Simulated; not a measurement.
# KBr: infrared lines

KBr, cubic, space group Pm3̄m (No. 221), with a = 3.828 Å. The modes were computed with LDA by linear response, at the computed lattice constants. Each line is drawn with a width of 4 cm⁻¹, chosen for the plot; the lines are those of transverse modes, and the longitudinal ones of polar modes lie higher.

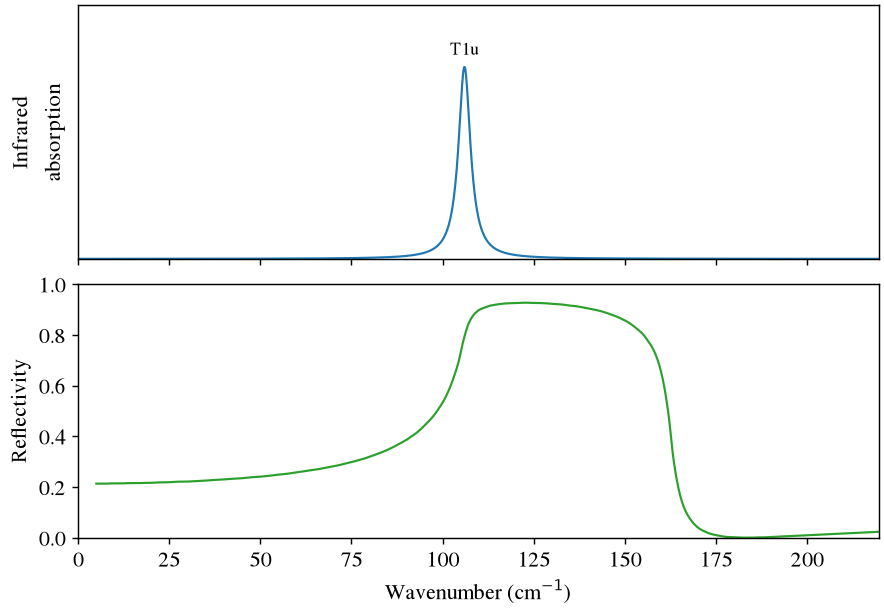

With two atoms in the primitive cell there are 3 optical modes. The two transverse ones lie at 106.0 cm⁻¹; the longitudinal one is lifted by its electric field. The vibrations raise the dielectric constant from 3.13 (electrons alone) to 7.36. By the Lyddane–Sachs–Teller relation the longitudinal partner of the single infrared mode then lies at 163 cm⁻¹. More than 80 % of the light is reflected from about 105 to 155 cm⁻¹: the reststrahlen band. The reflectivity treats each mode as an oscillator whose damping is assumed to be 2 % of its frequency.

This is not the usual form of KBr, which has the space group Fm3̄m.

Cost of the run (DFPT phonons, LDA, KBr, 2 atoms, k-mesh 6×6×6, cutoff 420 eV): 6.2 s of wall time on 2 threads of Intel Xeon Platinum 8488C (Sapphire Rapids), shared host.
